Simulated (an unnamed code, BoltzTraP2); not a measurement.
## AlN: deformation potentials from strained cells

Wanted: volume and shear deformation potentials of AlN, with elastic constants from the same runs. The cell was relaxed beforehand at this level; its volume lies 4.2 % under that of the starting entry.

Calculated with the unnamed code; DFT LDA, scalar-relativistic, plane waves, PAW.

**1. The structure**

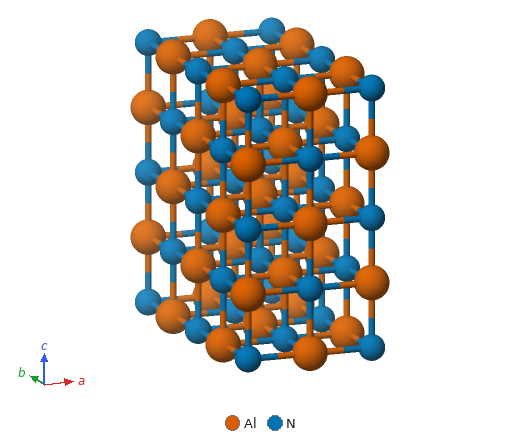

The starting structure, seen slightly off an axis (aluminium orange, nitrogen blue). 1×2×2 cells are drawn. This picture shows the conventional cell, with its axes. Some periodic images of atoms are drawn too.

As a file:

```cif
data_structure
_symmetry_space_group_name_H-M 'Fm-3m'
_symmetry_Int_Tables_number 225
_cell_length_a 4.0109
_cell_length_b 4.0109
_cell_length_c 4.0109
_cell_angle_alpha 90.000
_cell_angle_beta 90.000
_cell_angle_gamma 90.000
_cell_volume 64.53
loop_
_atom_site_label
_atom_site_type_symbol
_atom_site_symmetry_multiplicity
_atom_site_Wyckoff_symbol
_atom_site_fract_x
_atom_site_fract_y
_atom_site_fract_z
_atom_site_occupancy
Al1 Al 4 b 0.50000 0.00000 0.00000 1
N1 N 4 a 0.00000 0.00000 0.00000 1
```

**2. Tighter thresholds**

The runs that follow take small differences, which need a base closer to rest than an ordinary relaxation gives.

input.yaml

```yaml
crystal:
  lattice:
    - [0.0, 2.0054623726, 2.0054623726]
    - [2.0054623726, 0.0, 2.0054623726]
    - [2.0054623726, 2.0054623726, 0.0]
  atoms:
    - { symbol: Al, position: [0.5, 0.5, 0.5] }
    - { symbol: "N", position: [0.0, 0.0, 0.0] }
kpoints:
  mp_grid: { grid: [10, 10, 10] }
hamiltonian:
  xc: lda
scf:
  occupations: { method: fixed }
output:
  forces: true
  stress: true
  eigenvalues: true
relax:
  adjacent_minimum: "off"
  f_tol: 0.001
  max_steps: 60
  cell: { stress_tol: 0.01 }
```

Launch:

```bash
$ dft run input.yaml --threads 2 --pin off --max-ram 5120MiB --backend cpu --events-out ev --progress --plain --runs-dir out
```

Numbers of over 12 decimals in the logs are rounded to 6 here.

The program printed:

```text
Engine: dft, aarch64-unknown-linux-gnu
Pseudopotentials: kind: paw
Pseudopotential: Al, paw, valence charge 3, recommended cutoff 420 eV (normal), Al.paw
Pseudopotential: N, paw, valence charge 5, recommended cutoff 420 eV (normal), N.paw
Functional definition: SPW92
  exchange = slater_x
  correlation = pw_c
Crystal: 2 atoms, lattice volume = 16.131 Å³
Basis set: ecut = 420 eV, 331 PW (Γ)
[...]
--- Relaxed structure (1 steps of the walk, 1 accepted, 1 SCFs on fresh bases) ---
  F+E_penalty+E_count = -889.66272803 eV   max|allowed force component| = 3.090e-30 eV/Å   (the final SCF, on the basis selected at the relaxed cell)
  cell:  # Å, volume = 16.1315 Å³
    - [0.0, 2.0054623726, 2.0054623726]
    - [2.0054623726, 0.0, 2.0054623726]
    - [2.0054623726, 2.0054623726, 0.0]
  atoms:
    - { symbol: Al, position: [0.500000, 0.500000, 0.500000] }
    - { symbol: N, position: [0.0, 0.0, 0.0] }
[key lines of the parts left out:]
SCF converged after 4 iterations
Free energy (F): -889.662728 eV
Fermi energy:    11.283137 eV
P = ⅓ Tr σ = 0.0050 GPa (0.050 kbar)
```

Wall time 0.65 s (2 threads of Arm Neoverse V2, shared host); peak memory 0.25 GiB.

Little changed from the start: no atom moved by 0.005 Å and no cell edge by 0.1 %.

Numbers from this step:

| Quantity | Value |
| --- | --- |
| free energy | -889.6627 eV |
| pressure | 0.005022 GPa |
| energy per atom | -444.8314 eV |
| volume per atom | 8.066 Å³ |
| VBM k | 0, 0, 0 |
| CBM k | 0, -0.5, -0.5 |
| gap on the ground-state mesh | 4.708 eV |
| direct gap on the ground-state mesh | 6.104 eV |

**3. Effective masses**

The curvature is taken from levels at small steps around each extremum, in 13 directions and at two step lengths.

input.yaml, the sections that differ from step 2:

```yaml
scf:
  occupations: { method: gaussian, width: 0.01 }
  n_extra_bands: 8
output:
  eigenvalues: true
  eigenstates:
    kpoints:
      - [0.0, -0.5, -0.5]
      - [0.0, -0.497446566, -0.497446566]
      - [0.002553434, -0.5, -0.497446566]
      - [0.002553434, -0.497446566, -0.5]
      - [0.00180555, -0.49819445, -0.496388899]
      - [-0.00180555, -0.49819445, -0.5]
      - [0.00180555, -0.496388899, -0.49819445]
      - [-0.00180555, -0.5, -0.49819445]
      [... 98 more points cut here ...]
checkpoint:
  read: start.run
  write: ck
  compress: false
  write_wavefunctions: false
  write_every: 100000
# crystal, kpoints, hamiltonian: as in step 2
# relax: removed
```

The program printed:

```text
[...]
Crystal: 2 atoms, lattice volume = 16.131 Å³
Basis set: ecut = 420 eV, 331 PW (Γ)
Bands: 12, of which v1, the nominal top of the filled ones, is band 4 counted from 1 (3 counted from 0)
Symmetry: 48 space group operations
[...]
k-points: 47 of 1000
[...]
Fermi energy:    13.636966 eV
[...]
--- Band table (eV; the first three rows and the last of 47) ---
  k-point 0: bands = [-6.3356, 11.2831, 11.2831, 11.2831, 17.3876, 23.3281, 23.3281, 23.3281, ... 4 higher]
  k-point 1: bands = [-6.1237, 10.2768, 11.1547, 11.1547, 17.9732, 22.4723, 23.6406, 23.6406, ... 4 higher]
  k-point 2: bands = [-5.5060, 8.1125, 10.8426, 10.8426, 18.5037, 22.0899, 23.8828, 23.8828, ... 4 higher]
  k-point 46: bands = [-1.7095, 4.8338, 6.1266, 7.3731, 18.9769, 20.5416, 23.3189, 24.2655, ... 4 higher]
[key lines of the parts left out:]
SCF converged after 6 iterations
Free energy (F): -889.662728 eV
```

The job ended after 0.74 s (2 threads; peak memory 0.23 GiB).

Numbers from this step:

| Quantity | Value |
| --- | --- |
| gap | 4.708 eV |
| least direct gap at the extrema | 6.104 eV |

Principal masses from central differences at 0.008 and 0.03 1/Å; none where several bands meet, where no mass tensor could be fitted or where the gap at the point is too small for a parabola. Band extrema:

| band | point | k1 | k2 | k3 | valleys in the zone | degeneracy | E - E_VBM (eV) | direct gap there (eV) | m1 (m_e) | m2 (m_e) | m3 (m_e) | DOS mass of one valley (m_e) | conductivity mass (m_e) | non-parabolicity (1/eV) |
| --- | --- | --- | --- | --- | --- | --- | --- | --- | --- | --- | --- | --- | --- | --- |
| conduction | X | 0 | -0.5 | -0.5 | 3 | 1 | 4.708 | 7.577 | 0.341 | 0.341 | 0.588 | 0.409 | 0.397 | - |
| valence | Γ | 0 | 0 | 0 | 1 | 3 | 0 | 6.104 | - | - | - | - | - | - |

The refined gap is 4.708 eV, within a few meV of the value on the ground-state mesh. The valence top is threefold here, which spin–orbit coupling would split.

**4. Strained cell: uniform, +0.5 %**

Uniform scaling of the cell gives the volume potentials and the stiffness against it.

The cell differs from the one that the last finished run ended in (a 2.836 → 2.850 Å, b 2.836 → 2.850 Å, c 2.836 → 2.850 Å).

input.yaml

```yaml
crystal:
  lattice:
    - [0.0, 2.0154896845, 2.0154896845]
    - [2.0154896845, 0.0, 2.0154896845]
    - [2.0154896845, 2.0154896845, 0.0]
  atoms:
    - { symbol: Al, position: [0.5, 0.5, 0.5] }
    - { symbol: "N", position: [0.0, 0.0, 0.0] }
kpoints:
  mp_grid: { grid: [8, 8, 8] }
hamiltonian:
  xc: lda
scf:
  occupations: { method: gaussian, width: 0.01 }
  n_extra_bands: 8
output:
  forces: true
  stress: true
  eigenvalues: true
  eigenstates:
    kpoints: [[0.0, 0.5, 0.5], [0.5, 0.0, 0.5], [0.5, 0.5, 0.0], [0.0, 0.0, 0.0]]
  write_potential: true
  volumetric_format: npy
```

The program printed:

```text
[...]
Crystal: 2 atoms, lattice volume = 16.375 Å³
Basis set: ecut = 420 eV, 331 PW (Γ)
Bands: 12, of which v1, the nominal top of the filled ones, is band 4 counted from 1 (3 counted from 0)
Symmetry: 48 space group operations
[...]
k-points: 29 of 512
[...]
--- Band table (eV; the first three rows and the last of 29) ---
  k-point 0: bands = [-6.4142, 11.0673, 11.0673, 11.0673, 16.9522, 23.0660, 23.0660, 23.0660, ... 4 higher]
  k-point 1: bands = [-6.0889, 9.5846, 10.8777, 10.8777, 17.7692, 21.9600, 23.4944, 23.4944, ... 4 higher]
  k-point 2: bands = [-5.1604, 6.7279, 10.4654, 10.4654, 18.0283, 22.1679, 23.2718, 23.2718, ... 4 higher]
  k-point 28: bands = [-1.8568, 5.2981, 5.2981, 7.1015, 19.1003, 21.7222, 21.7222, 23.2848, ... 4 higher]
[key lines of the parts left out:]
SCF converged after 6 iterations
Free energy (F): -889.659172 eV
Fermi energy:    13.347846 eV
P = ⅓ Tr σ = -4.0248 GPa (-40.248 kbar)
```

Wall time 0.9 s (2 threads); peak memory 0.23 GiB.

From the run's Fermi level; bands 1 to 4 are filled. Levels at the listed points:

| k1 | k2 | k3 | band 2 (eV) | band 3 (eV) | band 4 (eV) | band 5 (eV) | band 6 (eV) | band 7 (eV) |
| --- | --- | --- | --- | --- | --- | --- | --- | --- |
| 0 | 0.5 | 0.5 | -9.737 | -5.112 | -5.112 | 2.28 | 2.897 | 11.73 |
| 0.5 | 0 | 0.5 | -9.737 | -5.112 | -5.112 | 2.28 | 2.897 | 11.73 |
| 0.5 | 0.5 | 0 | -9.737 | -5.112 | -5.112 | 2.28 | 2.897 | 11.73 |
| 0 | 0 | 0 | -2.28 | -2.28 | -2.28 | 3.604 | 9.718 | 9.718 |

The pressure is -4.02 GPa.

The run ends at a pressure of -4.02 GPa.

**5. Strained cell: uniform, -0.5 %**

The same strain reversed: the difference of the two runs gives the linear term.

The cell differs from the one that the last finished run ended in (a 2.850 → 2.822 Å, b 2.850 → 2.822 Å, c 2.850 → 2.822 Å).

Changes to input.yaml since step 4:

```diff
@@ -2,5 +2,5 @@
   lattice:
-    - [0.0, 2.0154896845, 2.0154896845]
-    - [2.0154896845, 0.0, 2.0154896845]
-    - [2.0154896845, 2.0154896845, 0.0]
+    - [0.0, 1.9954350607, 1.9954350607]
+    - [1.9954350607, 0.0, 1.9954350607]
+    - [1.9954350607, 1.9954350607, 0.0]
   atoms:
```

The program printed:

```text
[...]
Crystal: 2 atoms, lattice volume = 15.891 Å³
Basis set: ecut = 420 eV, 331 PW (Γ)
Bands: 12, of which v1, the nominal top of the filled ones, is band 4 counted from 1 (3 counted from 0)
Symmetry: 48 space group operations
[...]
k-points: 29 of 512
[...]
--- Band table (eV; the first three rows and the last of 29) ---
  k-point 0: bands = [-6.2547, 11.5039, 11.5039, 11.5039, 17.8319, 23.5942, 23.5942, 23.5942, ... 4 higher]
  k-point 1: bands = [-5.9202, 10.0120, 11.3039, 11.3039, 18.6145, 22.5038, 24.0498, 24.0498, ... 4 higher]
  k-point 2: bands = [-4.9640, 7.0964, 10.8694, 10.8694, 18.7310, 22.8745, 23.9235, 23.9235, ... 4 higher]
  k-point 28: bands = [-1.5234, 5.5676, 5.5676, 7.4594, 19.8564, 22.3217, 22.3217, 24.0884, ... 4 higher]
[key lines of the parts left out:]
SCF converged after 6 iterations
Free energy (F): -889.659211 eV
Fermi energy:    13.931894 eV
P = ⅓ Tr σ = 4.3048 GPa (43.048 kbar)
```

Elapsed: 0.42 s, on 2 threads; peak memory 0.24 GiB.

From the run's Fermi level; bands 1 to 4 are filled. Levels at the listed points:

| k1 | k2 | k3 | band 2 (eV) | band 3 (eV) | band 4 (eV) | band 5 (eV) | band 6 (eV) | band 7 (eV) |
| --- | --- | --- | --- | --- | --- | --- | --- | --- |
| 0 | 0.5 | 0.5 | -10.09 | -5.338 | -5.338 | 2.428 | 2.695 | 11.96 |
| 0.5 | 0 | 0.5 | -10.09 | -5.338 | -5.338 | 2.428 | 2.695 | 11.96 |
| 0.5 | 0.5 | 0 | -10.09 | -5.338 | -5.338 | 2.428 | 2.695 | 11.96 |
| 0 | 0 | 0 | -2.428 | -2.428 | -2.428 | 3.9 | 9.662 | 9.662 |

The pressure is 4.30 GPa.

The run ends at a pressure of 4.30 GPa.

**6. Strained cell: along z, +0.5 %**

A stretch along z lowers the symmetry: it can split degenerate edges and shift valleys on the z axis against those on x and y.

The cell differs from the one that the last finished run ended in (a 2.822 → 2.843 Å, b 2.822 → 2.843 Å, c 2.822 → 2.836 Å).

Changes to input.yaml since step 5:

```diff
@@ -2,5 +2,5 @@
   lattice:
-    - [0.0, 1.9954350607, 1.9954350607]
-    - [1.9954350607, 0.0, 1.9954350607]
-    - [1.9954350607, 1.9954350607, 0.0]
+    - [0.0, 2.0054623726, 2.0154896845]
+    - [2.0054623726, 0.0, 2.0154896845]
+    - [2.0054623726, 2.0054623726, 0.0]
   atoms:
```

The program printed:

```text
[...]
Crystal: 2 atoms, lattice volume = 16.212 Å³
Basis set: ecut = 420 eV, 331 PW (Γ)
Bands: 12, of which v1, the nominal top of the filled ones, is band 4 counted from 1 (3 counted from 0)
Symmetry: 16 space group operations
[...]
k-points: 59 of 512
[...]
--- Band table (eV; the first three rows and the last of 59) ---
  k-point 0: bands = [-6.3618, 11.1992, 11.1992, 11.2350, 17.2414, 23.1957, 23.2633, 23.2633, ... 4 higher]
  k-point 1: bands = [-6.0335, 9.7252, 11.0101, 11.0259, 18.0472, 22.1394, 23.6511, 23.7051, ... 4 higher]
  k-point 2: bands = [-5.0958, 6.8493, 10.5979, 10.5993, 18.2605, 22.3998, 23.4327, 23.5426, ... 4 higher]
  k-point 58: bands = [-1.9504, 3.6711, 8.3786, 8.3786, 15.9028, 16.4034, 25.3009, 28.5428, ... 4 higher]
[key lines of the parts left out:]
SCF converged after 6 iterations
Free energy (F): -889.661703 eV
Fermi energy:    13.544114 eV
P = ⅓ Tr σ = -1.3516 GPa (-13.516 kbar)
```

Run time: 0.58 s. Hardware: 2 threads; peak memory 0.24 GiB.

From the run's Fermi level; bands 1 to 4 are filled. Levels at the listed points:

| k1 | k2 | k3 | band 2 (eV) | band 3 (eV) | band 4 (eV) | band 5 (eV) | band 6 (eV) | band 7 (eV) |
| --- | --- | --- | --- | --- | --- | --- | --- | --- |
| 0 | 0.5 | 0.5 | -9.85 | -5.234 | -5.171 | 2.309 | 2.811 | 11.82 |
| 0.5 | 0 | 0.5 | -9.85 | -5.234 | -5.171 | 2.309 | 2.811 | 11.82 |
| 0.5 | 0.5 | 0 | -9.873 | -5.165 | -5.165 | 2.359 | 2.859 | 11.76 |
| 0 | 0 | 0 | -2.345 | -2.345 | -2.309 | 3.697 | 9.652 | 9.719 |

At this level the gap is 4.62 eV on the k-mesh of the self-consistent run, which can miss the band edges.

**7. Strained cell: along z, -0.5 %**

The same strain reversed: the difference of the two runs gives the linear term.

The cell differs from the one that the last finished run ended in (a 2.843 → 2.829 Å, b 2.843 → 2.829 Å, γ 59.8 → 60.2°).

Changes to input.yaml since step 6:

```diff
@@ -2,4 +2,4 @@
   lattice:
-    - [0.0, 2.0054623726, 2.0154896845]
-    - [2.0054623726, 0.0, 2.0154896845]
+    - [0.0, 2.0054623726, 1.9954350607]
+    - [2.0054623726, 0.0, 1.9954350607]
     - [2.0054623726, 2.0054623726, 0.0]
```

The program printed:

```text
[...]
Crystal: 2 atoms, lattice volume = 16.051 Å³
Basis set: ecut = 420 eV, 331 PW (Γ)
Bands: 12, of which v1, the nominal top of the filled ones, is band 4 counted from 1 (3 counted from 0)
Symmetry: 16 space group operations
[...]
k-points: 59 of 512
[...]
--- Band table (eV; the first three rows and the last of 59) ---
  k-point 0: bands = [-6.3086, 11.3323, 11.3687, 11.3687, 17.5346, 23.3941, 23.3941, 23.4623, ... 4 higher]
  k-point 1: bands = [-5.9773, 9.8678, 11.1524, 11.1678, 18.3290, 22.3207, 23.8363, 23.8902, ... 4 higher]
  k-point 2: bands = [-5.0303, 6.9722, 10.7326, 10.7339, 18.4947, 22.6354, 23.6491, 23.7607, ... 4 higher]
  k-point 58: bands = [-1.7837, 3.7801, 8.4484, 8.4484, 16.0804, 16.4658, 25.6615, 28.7746, ... 4 higher]
[key lines of the parts left out:]
SCF converged after 6 iterations
Free energy (F): -889.661736 eV
Fermi energy:    13.724601 eV
P = ⅓ Tr σ = 1.4248 GPa (14.248 kbar)
```

It took 0.58 s on 2 threads; peak memory 0.24 GiB.

From the run's Fermi level; bands 1 to 4 are filled. Levels at the listed points:

| k1 | k2 | k3 | band 2 (eV) | band 3 (eV) | band 4 (eV) | band 5 (eV) | band 6 (eV) | band 7 (eV) |
| --- | --- | --- | --- | --- | --- | --- | --- | --- |
| 0 | 0.5 | 0.5 | -9.969 | -5.27 | -5.205 | 2.406 | 2.79 | 11.87 |
| 0.5 | 0 | 0.5 | -9.969 | -5.27 | -5.205 | 2.406 | 2.79 | 11.87 |
| 0.5 | 0.5 | 0 | -9.944 | -5.276 | -5.276 | 2.356 | 2.741 | 11.94 |
| 0 | 0 | 0 | -2.392 | -2.356 | -2.356 | 3.81 | 9.669 | 9.669 |

The run ends at a pressure of 1.42 GPa.

**8. Strained cell: shear along [111], +0.5 %**

A shear along [111] gives the trigonal potential and C44.

The cell differs from the one that the last finished run ended in (a 2.829 → 2.850 Å, b 2.829 → 2.850 Å, c 2.836 → 2.850 Å, α 59.9 → 59.3°, β 59.9 → 59.3°, γ 60.2 → 59.3°).

input.yaml, the sections that differ from step 7:

```yaml
crystal:
  lattice:
    - [0.0200546237, 2.0154896845, 2.0154896845]
    - [2.0154896845, 0.0200546237, 2.0154896845]
    - [2.0154896845, 2.0154896845, 0.0200546237]
  atoms:
    - { symbol: Al, position: [0.5, 0.5, 0.5] }
    - { symbol: "N", position: [0.0, 0.0, 0.0] }
# kpoints, hamiltonian, scf, output: as in step 7
```

The program printed:

```text
[...]
Crystal: 2 atoms, lattice volume = 16.130 Å³
Basis set: ecut = 420 eV, 331 PW (Γ)
Bands: 12, of which v1, the nominal top of the filled ones, is band 4 counted from 1 (3 counted from 0)
Symmetry: 12 space group operations
[...]
k-points: 65 of 512
[...]
--- Band table (eV; the first three rows and the last of 65) ---
  k-point 0: bands = [-6.3342, 11.1405, 11.3582, 11.3582, 17.3770, 23.0421, 23.4830, 23.4830, ... 4 higher]
  k-point 1: bands = [-6.0020, 9.8501, 10.9741, 11.1564, 18.1547, 22.2944, 23.5609, 23.8966, ... 4 higher]
  k-point 2: bands = [-5.0525, 6.9663, 10.5546, 10.7190, 18.3149, 22.5690, 23.4562, 23.6207, ... 4 higher]
  k-point 64: bands = [-2.9846, 2.6844, 10.2627, 10.2627, 17.7917, 22.5529, 22.5529, 24.6049, ... 4 higher]
[key lines of the parts left out:]
SCF converged after 6 iterations
Free energy (F): -889.657411 eV
Fermi energy:    13.648199 eV
P = ⅓ Tr σ = 0.0467 GPa (0.467 kbar)
```

The job ended after 0.66 s (2 threads; peak memory 0.24 GiB).

[end of part 1 of 2]

[Launcher and loader lines and one remark on files are left out of these logs.]

[Logs are printed without paths, hosts, clocks, repeated set-up lines and the standing remarks that a program may print on its own settings, such as how far it seeks lower states.]

[Hosts, paths, dates, database ids (printed as entryN), source tags and the programs' standing remarks are cut or masked in the printed files.]
